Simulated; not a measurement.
Geometry relaxation, with input and output: TaRu (part 1 of 2)

The run: geometry relaxation of TaRu (P4/mmm, 12 atoms in the cell). Method and program: DFT PBEsol, scalar-relativistic, plane waves, PAW, no spin polarisation.

The structure derives from an entry of the Crystallography Open Database. It belongs to a series of runs on one base structure; here: 0 of 6 Ru sites taken by Mn, cell and atoms relaxed. Figures and captions count atoms from 1; the log counts them from 0 in places.

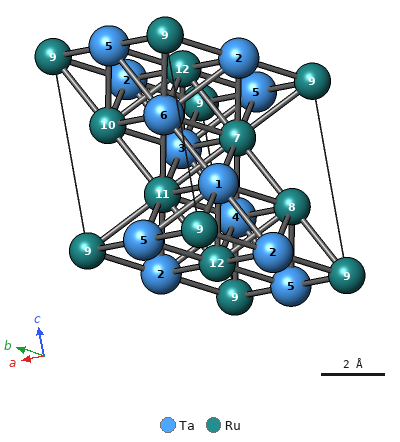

Figure 1. The starting structure (ball-and-stick view of the cell of the calculation, seen at an oblique angle; atoms are numbered from 1 in the order of the input). An atom can appear more than once, as a periodic image.

Input
```yaml
crystal:
  lattice:
    - [3.0234565505, -3.0234565505, -3.3872292745]
    - [3.0234565505, -3.0234565505, 3.3872292745]
    - [-3.0234565505, -6.046913101, 0.0]
  atoms:
    - { symbol: Ta, position: [0.1666666667, 0.6666666667, 0.3333333333] }
    - { symbol: Ta, position: [1.0, 0.5, 0.0] }
    - { symbol: Ta, position: [0.8333333333, 0.3333333333, 0.6666666667] }
    - { symbol: Ta, position: [0.6666666667, 0.1666666667, 0.3333333333] }
    - { symbol: Ta, position: [0.5, 0.0, 1.0] }
    - { symbol: Ta, position: [0.3333333333, 0.8333333333, 0.6666666667] }
    - { symbol: Ru, position: [0.3333333333, 0.3333333333, 0.6666666667] }
    - { symbol: Ru, position: [0.1666666667, 0.1666666667, 0.3333333333] }
    - { symbol: Ru, position: [0.0, 0.0, 1.0] }
    - { symbol: Ru, position: [0.8333333333, 0.8333333333, 0.6666666667] }
    - { symbol: Ru, position: [0.6666666667, 0.6666666667, 0.3333333333] }
    - { symbol: Ru, position: [0.5, 0.5, 0.0] }
basis:
  ecutwfc: 420
kpoints:
  mp_grid: { grid: [8, 8, 6] }
hamiltonian:
  xc: pbesol
scf:
  occupations: { method: gaussian, width: 0.1 }
output:
  forces: true
  stress: true
  eigenvalues: true
relax:
  adjacent_minimum: "off"
  f_tol: 0.015
  max_steps: 60
  cell: { stress_tol: 0.15 }
```

Hardware: 2 threads of Intel Xeon (Sapphire Rapids), 32 GiB of memory available, shared host.

Run as:
```bash
dft run input.yaml --threads 2 --pin off --max-ram 5120MiB --backend cpu --events-out ev --progress --plain --runs-dir out
```

Output
```
Engine: dft, x86_64-unknown-linux-gnu
Pseudopotentials: kind: paw
Pseudopotential: Ta, paw, valence charge 13, recommended cutoff 420 eV (normal), Ta.paw
Pseudopotential: Ru, paw, valence charge 16, recommended cutoff 420 eV (normal), Ru.paw
Functional definition: PBEsol
  exchange = pbesol_x
  correlation = pbesol_c
Crystal: 12 atoms, lattice volume = 185.782 Å³
Basis set: ecut = 420 eV, 3645 PW (Γ), exchange–correlation on 80×80×96 points (8 copies of the dense FFT grid, shifted against one another)
Bands: 105, of which v1, the nominal top of the filled ones, is band 87 counted from 1 (86 counted from 0)
Symmetry: 24 space group operations
Space group: P4/mmm (ITA 123), of the structure as read, at distance tolerance 5.7e-5 Å
k-points: 114 of 384
Non-local potential: Ta, projectors of the file, l = 0: 3, l = 1: 2, l = 2: 2, l = 3: 1
Non-local potential: Ru, projectors of the file, l = 0: 3, l = 1: 2, l = 2: 2, l = 3: 1
PAW form: soft (Blöchl's): semilocal exchange-correlation on the pseudo side does not see the compensation charge
PAW frozen core: Ta, regenerated for the run's functional, and the local potential with it (the file was generated under x = pbe(κ = 0.804, μ = 0.2195149727645171), c = pbe(β = 0.06672455060314922))
PAW frozen core: Ru, regenerated for the run's functional, and the local potential with it (the file was generated under x = pbe(κ = 0.804, μ = 0.2195149727645171), c = pbe(β = 0.06672455060314922))
PAW one-centre angular grid: Ta, 590 points (default); XC on 64 Gauss nodes
PAW one-centre angular grid: Ru, 590 points (default); XC on 64 Gauss nodes
Initial density: superposition of atomic densities (neutral atoms: chi_scale 0, normalization atom), corrected by the library's trained network
Initial wavefunctions: pseudopotential atomic-orbital guess
Functional: x = pbesol(κ = 0.804, μ = 0.12345679012345678), c = pbesol(β = 0.046)
SCF iter   1: F=—  HF=-93741.579483 eV  |F-HF|=—  |Δ(HF+E_count)|=         —  Δρ=9.49e-3  dr2=1.98e-1  ethr=1.77e-3  ⟨swp⟩=4.9  Hψ=39429  notcnv=0
preconditioner: auto → Kerker (q_TF=auto, 2.699 Å⁻¹)  [metal: Δε(μ)=0.003 eV  Ē_g=4.735 eV  σ=0.100 eV  W_gap=0.02  n_scr=62 (ndim 8)  ℏωp=24.1 eV  f_vac=0.000  D(μ)=11.83/eV (n_scr^D=110)]
SCF iter   2: F=—  HF=-93741.554229 eV  |F-HF|=—  |Δ(HF+E_count)|=   2.53e-2  Δρ=3.71e-3  dr2=2.77e-2  ethr=1.14e-4  ⟨swp⟩=1.5  Hψ=13889  notcnv=0  defer=1
SCF iter   3: F=—  HF=-93741.549530 eV  |F-HF|=—  |Δ(HF+E_count)|=   4.70e-3  Δρ=6.84e-4  dr2=5.96e-4  ethr=1.59e-5  ⟨swp⟩=2.0  Hψ=15659  notcnv=0  defer=1
SCF iter   4: F=—  HF=-93741.549444 eV  |F-HF|=—  |Δ(HF+E_count)|=   8.55e-5  Δρ=8.93e-5  dr2=1.08e-5  ethr=3.43e-7  ⟨swp⟩=2.0  Hψ=20485  notcnv=0  defer=1
SCF iter   5: F=—  HF=-93741.549470 eV  |F-HF|=—  |Δ(HF+E_count)|=   2.61e-5  Δρ=3.69e-5  dr2=3.54e-6  ethr=6.19e-9  ⟨swp⟩=2.0  Hψ=21065  notcnv=0  defer=2
SCF iter   6: F=-93741.549469 eV  HF=-93741.549470 eV  |F-HF|=3.99e-8  |Δ(HF+E_count)|=   7.50e-7  Δρ=6.42e-6  dr2=7.37e-8  ethr=5.75e-11  ⟨swp⟩=7.2  Hψ=54536  notcnv=0
SCF 1 converged in 6 iterations: F = -93741.549469 eV  dr2 = 7.37e-8
  greatest PAW one-centre occupation: 1.000 electrons in one spin orbital (limit 2), on the Ta atom at site 5 (counted from 0), in its partial waves of l = 0
relax step   1: F+E_penalty+E_count = -93741.54946946 eV  Δ(F+E_penalty+E_count) = +0.000e0 eV  max|allowed force component| = 6.430e-27 eV/Å  Δτ_max = 0.0000 Å  P = +0.058 GPa  Ω = 185.782 Å³  (6 SCF iters, dr2 threshold 1.00e-7 eV, accepted)
Crystal: 12 atoms, lattice volume = 185.958 Å³
Basis set: ecut = 420 eV, 3629 PW (Γ), exchange–correlation on 80×80×96 points (8 copies of the dense FFT grid, shifted against one another)
Initial density: handed on by an earlier stage of this run
Initial wavefunctions: those handed on with the density
iter 1 solved again at ethr=4.07e-7 eV; its pass at ethr=3.10e-3 eV (dr2=7.07e-4 eV) is discarded
SCF iter   1: F=—  HF=-93741.548769 eV  |F-HF|=—  |Δ(HF+E_count)|=         —  Δρ=6.97e-4  dr2=3.54e-4  ethr=4.07e-7  ⟨swp⟩=3.0  Hψ=56406  notcnv=0
preconditioner: auto → Kerker (q_TF=auto, 2.698 Å⁻¹)  [metal: Δε(μ)=0.002 eV  Ē_g=4.730 eV  σ=0.100 eV  W_gap=0.01  n_scr=58 (ndim 8)  ℏωp=24.0 eV  f_vac=0.000  D(μ)=12.28/eV (n_scr^D=122)]
SCF iter   2: F=—  HF=-93741.548738 eV  |F-HF|=—  |Δ(HF+E_count)|=   3.17e-5  Δρ=3.93e-4  dr2=1.23e-4  ethr=2.04e-7  ⟨swp⟩=1.0  Hψ=11970  notcnv=0
SCF iter   3: F=—  HF=-93741.548782 eV  |F-HF|=—  |Δ(HF+E_count)|=   4.45e-5  Δρ=3.61e-5  dr2=1.33e-6  ethr=7.08e-8  ⟨swp⟩=1.8  Hψ=12398  notcnv=0
iter 4 did not close the SCF: its close was put off for the readings that it lacked (scf_convergence_deferred on its scf_iter line)
SCF iter   4: F=-93741.548782 eV  HF=-93741.548782 eV  |F-HF|=1.97e-8  |Δ(HF+E_count)|=   1.42e-7  Δρ=7.61e-6  dr2=6.46e-8  ethr=7.67e-10  ⟨swp⟩=2.0  Hψ=17478  notcnv=0
iter 5 did not close the SCF: its close was put off for the readings that it lacked (scf_convergence_deferred on its scf_iter line)
SCF iter   5: F=-93741.548782 eV  HF=-93741.548782 eV  |F-HF|=1.57e-9  |Δ(HF+E_count)|=   9.75e-9  Δρ=1.60e-6  dr2=3.00e-9  ethr=3.71e-11  ⟨swp⟩=2.0  Hψ=20806  notcnv=0
SCF iter   6: F=-93741.548782 eV  HF=-93741.548782 eV  |F-HF|=8.73e-11  |Δ(HF+E_count)|=  4.66e-10  Δρ=3.29e-7  dr2=1.67e-10  ethr=1.72e-12  ⟨swp⟩=1.3  Hψ=30220  notcnv=0
the search or the solves at the SCF's close seem to have found levels that the self-consistency loop had missed (the run counts 1). By its estimate they hold under 1e-12 electrons; where the run keeps them, the occupations were computed again with them
SCF 2 converged in 6 iterations: F = -93741.548782 eV  dr2 = 1.67e-10
relax step   2: F+E_penalty+E_count = -93741.54878208 eV  Δ(F+E_penalty+E_count) = +6.874e-4 eV  max|allowed force component| = 1.819e-26 eV/Å  Δτ_max = 0.0000 Å  P = -0.233 GPa  Ω = 185.958 Å³  energy of the carried Pulay correction = -7.996e-5 eV  (6 SCF iters, dr2 threshold 2.27e-7 eV, rejected (line search))
Crystal: 12 atoms, lattice volume = 185.745 Å³
Basis set: ecut = 420 eV, 3633 PW (Γ), exchange–correlation on 80×80×96 points (8 copies of the dense FFT grid, shifted against one another)
iter 1 solved again at ethr=2.35e-7 eV; its pass at ethr=3.10e-3 eV (dr2=4.08e-4 eV) is discarded
SCF iter   1: F=—  HF=-93741.549865 eV  |F-HF|=—  |Δ(HF+E_count)|=         —  Δρ=4.52e-4  dr2=2.75e-4  ethr=2.35e-7  ⟨swp⟩=3.0  Hψ=55750  notcnv=0
preconditioner: auto → Kerker (q_TF=auto, 2.699 Å⁻¹)  [metal: Δε(μ)=0.004 eV  Ē_g=4.735 eV  σ=0.100 eV  W_gap=0.02  n_scr=58 (ndim 8)  ℏωp=24.1 eV  f_vac=0.000  D(μ)=12.33/eV (n_scr^D=122)]
SCF iter   2: F=—  HF=-93741.549840 eV  |F-HF|=—  |Δ(HF+E_count)|=   2.49e-5  Δρ=2.45e-4  dr2=7.40e-5  ethr=1.58e-7  ⟨swp⟩=1.0  Hψ=11973  notcnv=0
SCF iter   3: F=—  HF=-93741.549808 eV  |F-HF|=—  |Δ(HF+E_count)|=   3.22e-5  Δρ=3.10e-5  dr2=1.16e-6  ethr=4.25e-8  ⟨swp⟩=2.0  Hψ=13682  notcnv=0
SCF iter   4: F=—  HF=-93741.549902 eV  |F-HF|=—  |Δ(HF+E_count)|=   9.42e-5  Δρ=5.30e-6  dr2=2.84e-8  ethr=6.69e-10  ⟨swp⟩=2.0  Hψ=16145  notcnv=0
iter 5 did not close the SCF: its close was put off for the readings that it lacked (scf_convergence_deferred on its scf_iter line)
SCF iter   5: F=-93741.549902 eV  HF=-93741.549902 eV  |F-HF|=3.49e-10  |Δ(HF+E_count)|=   1.72e-9  Δρ=9.80e-7  dr2=1.01e-9  ethr=1.63e-11  ⟨swp⟩=2.0  Hψ=18590  notcnv=0
SCF iter   6: F=-93741.549902 eV  HF=-93741.549902 eV  |F-HF|=4.37e-11  |Δ(HF+E_count)|=  1.02e-10  Δρ=2.05e-7  dr2=7.69e-11  ethr=1.00e-12  ⟨swp⟩=2.8  Hψ=40485  notcnv=0
SCF 3 converged in 6 iterations: F = -93741.549902 eV  dr2 = 7.69e-11
relax step   3: F+E_penalty+E_count = -93741.54990219 eV  Δ(F+E_penalty+E_count) = -4.327e-4 eV  max|allowed force component| = 6.454e-27 eV/Å  Δτ_max = 0.0000 Å  P = +0.098 GPa  Ω = 185.745 Å³  energy of the carried Pulay correction = +5.658e-6 eV  (6 SCF iters, accepted)
Initial wavefunctions: pseudopotential atomic-orbital guess (no wavefunctions were taken with the density)
iter 1 solved again at ethr=3.76e-8 eV; its pass at ethr=3.10e-3 eV (dr2=6.54e-5 eV) is discarded
SCF iter   1: F=—  HF=-93741.549820 eV  |F-HF|=—  |Δ(HF+E_count)|=         —  Δρ=4.29e-6  dr2=4.31e-9  ethr=3.76e-8  ⟨swp⟩=3.9  Hψ=74000  notcnv=0
eigensolver tolerance schedule: the retry pair's looser diagonalisation over-reported the residual by 15160.94 of it (diagonalisation noise at 0.23 of the residual, at the tolerance the schedule requests for it); recorded, not acted on — ethr = c·dr2/N_el stays at c = 1.0e-1
preconditioner: auto → Kerker (q_TF=auto, 2.699 Å⁻¹)  [metal: Δε(μ)=0.004 eV  Ē_g=4.735 eV  σ=0.100 eV  W_gap=0.02  n_scr=58 (ndim 8)  ℏωp=24.1 eV  f_vac=0.000  D(μ)=12.34/eV (n_scr^D=122)]
SCF iter   2: F=—  HF=-93741.549895 eV  |F-HF|=—  |Δ(HF+E_count)|=   7.50e-5  Δρ=2.15e-6  dr2=9.39e-10  ethr=2.48e-12  ⟨swp⟩=3.0  Hψ=26732  notcnv=0
iter 3 did not close the SCF: its close was put off for the readings that it lacked (scf_convergence_deferred on its scf_iter line)
SCF iter   3: F=-93741.549895 eV  HF=-93741.549895 eV  |F-HF|=0.00e0  |Δ(HF+E_count)|=   1.05e-9  Δρ=2.81e-7  dr2=2.42e-11  ethr=1.00e-12  ⟨swp⟩=2.1  Hψ=21868  notcnv=0
iter 4 did not close the SCF: its close was put off for the readings that it lacked (scf_convergence_deferred on its scf_iter line)
SCF iter   4: F=-93741.549895 eV  HF=-93741.549895 eV  |F-HF|=0.00e0  |Δ(HF+E_count)|=  2.91e-11  Δρ=5.93e-8  dr2=1.84e-12  ethr=1.00e-12  ⟨swp⟩=1.0  Hψ=11970  notcnv=0
iter 5 did not close the SCF: its close was put off for the readings that it lacked (scf_convergence_deferred on its scf_iter line)
SCF iter   5: F=-93741.549895 eV  HF=-93741.549895 eV  |F-HF|=1.46e-11  |Δ(HF+E_count)|=  2.91e-11  Δρ=6.79e-9  dr2=5.76e-14  ethr=1.00e-12  ⟨swp⟩=1.0  Hψ=11970  notcnv=0
iter 6 did not close the SCF: its close was put off for the readings that it lacked (scf_convergence_deferred on its scf_iter line)
SCF iter   6: F=-93741.549895 eV  HF=-93741.549895 eV  |F-HF|=1.46e-11  |Δ(HF+E_count)|=  1.46e-11  Δρ=1.50e-9  dr2=3.63e-15  ethr=1.00e-12  ⟨swp⟩=1.0  Hψ=11970  notcnv=0
SCF iter   7: F=-93741.549895 eV  HF=-93741.549895 eV  |F-HF|=0.00e0  |Δ(HF+E_count)|=  1.46e-11  Δρ=3.54e-10  dr2=1.71e-16  ethr=1.00e-12  ⟨swp⟩=1.0  Hψ=24396  notcnv=0
SCF 4 converged in 7 iterations: F = -93741.549895 eV  dr2 = 1.71e-16
relax step   4: F+E_penalty+E_count = -93741.54989479 eV  Δ(F+E_penalty+E_count) = +7.399e-6 eV  max|allowed force component| = 4.624e-27 eV/Å  Δτ_max = 0.0000 Å  P = +0.098 GPa  Ω = 185.745 Å³  stress off target by 1.19e-1 GPa  SCF on the basis re-selected at this cell (its energy is not comparable with the rows above)  (7 SCF iters)
```

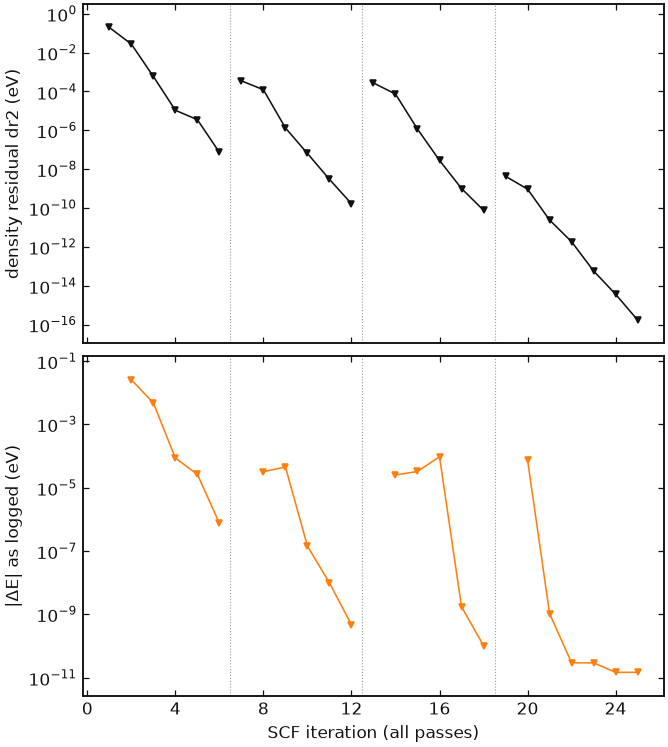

Figure 2. Convergence of the self-consistent field: density residual dr2 and size of the energy change against the SCF iteration. The dotted lines part the SCF passes of the relaxation: geometry steps, rejected trials and re-solves on a re-selected basis. The passes take 6, 6, 6 and 7 iterations.

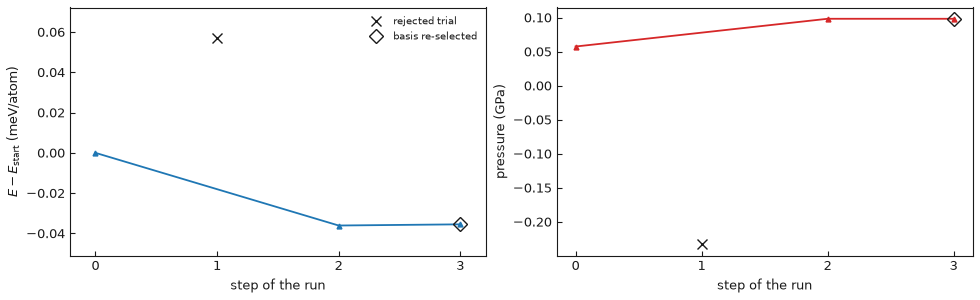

Figure 3. Progress of the relaxation, step by step (the first geometry is step 0 here and step 1 in the log). Over 2 geometry steps the energy falls by next to nothing (0.0 meV per atom). All forces vanish by symmetry, so only the cell relaxes. Pressure: 0.06 GPa at the start and 0.10 GPa at the end. The line search rejected the trial step at point 1 (counted from 0) and went back. The atoms keep their places relative to the cell (all moves are under 0.005 Å). A last SCF at the same geometry on a re-selected plane-wave basis shifts the energy by +0.0 meV per atom.

```
basis re-selected at this cell: Δ(F+E_penalty+E_count) = +7.399e-6 eV, ΔP = +0.000 GPa vs the last step (what re-selecting the basis moved, of the pressure what is left beyond the Pulay correction that the steps carried, after the strain that the cell walked since its last selection, with what the two solves' SCF thresholds leave and, on support functions, any second-order correction that the steps lacked; it is no measure of the basis error at this ecutwfc). This SCF's stress stands 1.19e-1 GPa from its target on what of the cell is left free (relax.cell.stress_tol is 1.50e-1 GPa) and its largest allowed force component is 4.62e-27 eV/Å (relax.f_tol is 1.50e-2 eV/Å): within both
SCF converged after 7 iterations
Free energy (F): -93741.549895 eV
Harris-Foulkes:  -93741.549895 eV  (|F-HF|=0.00e0)
Internal energy: -93741.488192 eV  (E = F + TS)
E sigma→0 (E₀):  -93741.519043 eV
Entropy (-TS):   -0.061703 eV (-5.142 meV/atom)
Fermi energy:    21.778674 eV
--- Per-component energies (eV) ---
  E_band       = -967.844529
  E_kinetic    = 5290.560429
  E_local      = -11368.238277  (includes V_loc(G=0)·N_el)
  E_nonlocal   = 2172.867601
  E_hartree    = 3812.586071
  E_xc         = -2443.210209
  E_vxc        = -2660.707249  (∫ρ·V_xc dr)
  E_paw        = -70033.014606  (= ΣΔE_a)
  E_vpaw       = -2027.498765  (= ΣTr[D̂ρ^β])
  E_aug_tail   = -0.000410  (compensation charges beyond the density's cutoff)
  E_ewald      = -21175.840446
  E_core_change = 2.801655  (= ΣΔE_core)
  E_smearing   = -0.061703  (= −TS)
  E_closure    = 0.000000  (closes the sum)
  Σ components = -93741.549895   (vs F -93741.549895, Δ=0.00e0)
```

The PBEsol cell relaxation behind this (12 atoms in its input) took 2.8 min (wall time) on 2 threads of Intel Xeon Platinum 8488C (Sapphire Rapids). The machine was shared, and the program was a development build.
